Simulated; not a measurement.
# The band structure of AgCl

Chlorargyrite (AgCl) in the cubic space group Fm3̄m, with a = 5.549 Å. These bands were taken from a PBE calculation with spin–orbit coupling by the program (a plane-wave cutoff of 420 eV and 8 × 8 × 8 k-points). Dots are the computed points. Zero is the top of the valence band.

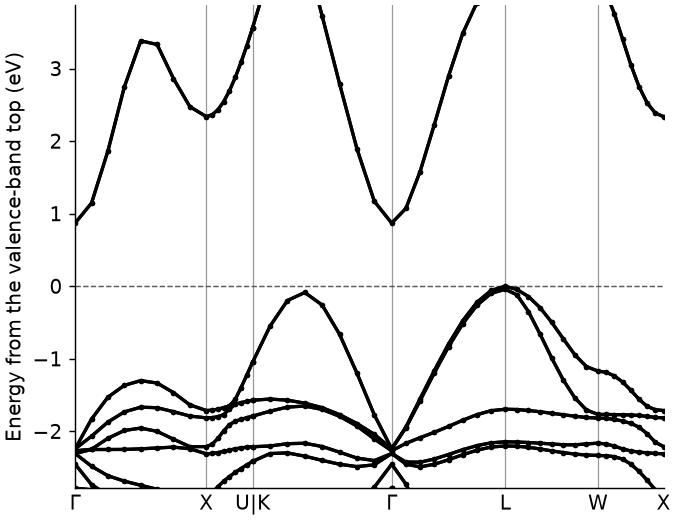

## Exercises

1. Where on the path is the highest filled state?
2. Where does the lowest empty state lie?
3. Is the gap on this path direct, and how large is it?

## Answers

1. At L.
2. At Γ.
3. Indirect, 0.87 eV; the smallest vertical gap is 2.94 eV.

Gaps from PBE tend to fall short of measured ones, often by a third or more.

Run times and hardware (PBE, spin-orbit, AgCl, 2 atoms, k-mesh 8×8×8, cutoff 420 eV), all on 4 threads of Intel Xeon 6975P-C (Granite Rapids), shared host:

| run | dense mesh | wall time |
| --- | --- | --- |
| SCF | – | 2.5 s |
| SCF, dense-mesh levels and bands, from a saved state | 16×16×16 | 10 s |
